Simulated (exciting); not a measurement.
Consider ZnF2, space group P4_2/mnm.

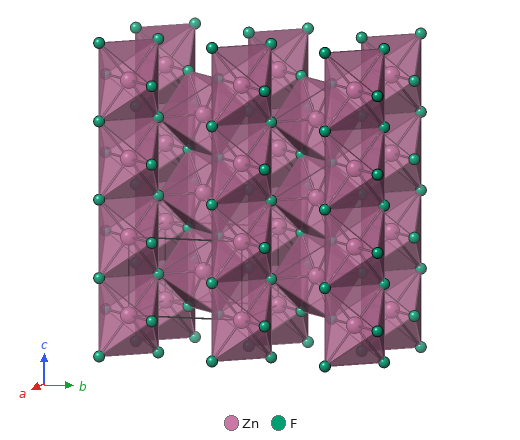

The structure (zinc pink, fluorine teal). 1×2×3 cells are drawn. Some periodic images of atoms are drawn too.

```xyz
6
Lattice="4.7048 0.0000 0.0000 0.0000 4.7048 0.0000 0.0000 0.0000 3.1338" Properties=species:S:1:pos:R:3 pbc="T T T"
Zn    2.3524    2.3524    1.5669
Zn    0.0000    0.0000    0.0000
F     3.7751    0.9297    1.5669
F     3.2821    3.2821    0.0000
F     0.9297    3.7751    1.5669
F     1.4227    1.4227    0.0000
```

Absorber: atom 3, with nearest neighbours 1 Zn at 2.01 Å and 2 Zn at 2.05 Å (site symmetry m2m). Method: exciting, all-electron LAPW+lo, PBEsol, exchange and screened direct term (singlet BSE), 3×3×5 shifted k points, 25 conduction bands, |G+q| up to 3 bohr⁻¹, full RPA screening with nempty = 51, Lorentzian half width 0.45 eV.

**Question.** Predict the F K near-edge structure at this level.

Bound core exciton? Undecided on this mesh: the first bright state (over 5 % of the brightest) lies at -0.41 eV from the Kohn–Sham onset and at -0.89 eV from the lowest bare transition of its own mesh; weaker or dark states reach down to -1.03 eV. Maxima (height): 0.9 eV (1.00), 4.4 eV (0.68), 5.5 eV (0.65), 7.6 eV (0.61), 17.1 eV (0.16), 19.0 eV (0.18) and 21.9 eV (0.19).

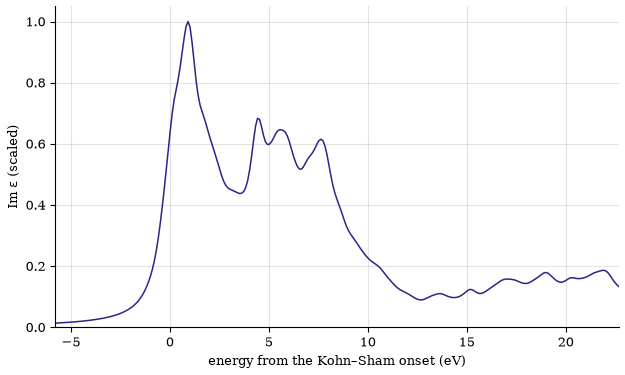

Energy from the Kohn–Sham onset, core level to the lowest empty state found on the meshes used; Im ε in relative units.

Binding energies aren't converged on 45 k points, and fine structure above the first lines is partly noise of the mesh. Exchange and the short-range direct term aren't converged in the kernel cutoff. The zero comes from the unshifted 3×3×5 ground-state mesh; it is exact only where the band minimum lies on that mesh. The structure is a published determination, not relaxed.

Measured cost of this study's runs, whether or not they are used above (exciting, PBEsol, LAPW, ZnF2, 6 atoms, k-mesh 3×3×5), all on 2 MPI ranks of Arm Neoverse V1, shared host:

| run | empty bands | runs | wall time |
| --- | --- | --- | --- |
| SCF | – | 2 | 1.9 min each |
| core-level BSE | 25 | 1 | 20 min |

Each time is that of one step. Some steps read the files of earlier runs, which need not all be listed here.

[Banner, clock and machine lines of the logs are left out without a mark of their own.]

[Logs are printed without paths, hosts, clocks, repeated set-up lines and the standing remarks that a program may print on its own settings, such as how far it seeks lower states.]

[Hosts, paths, dates, database ids (printed as entryN), source tags and the programs' standing remarks are cut or masked in the printed files.]
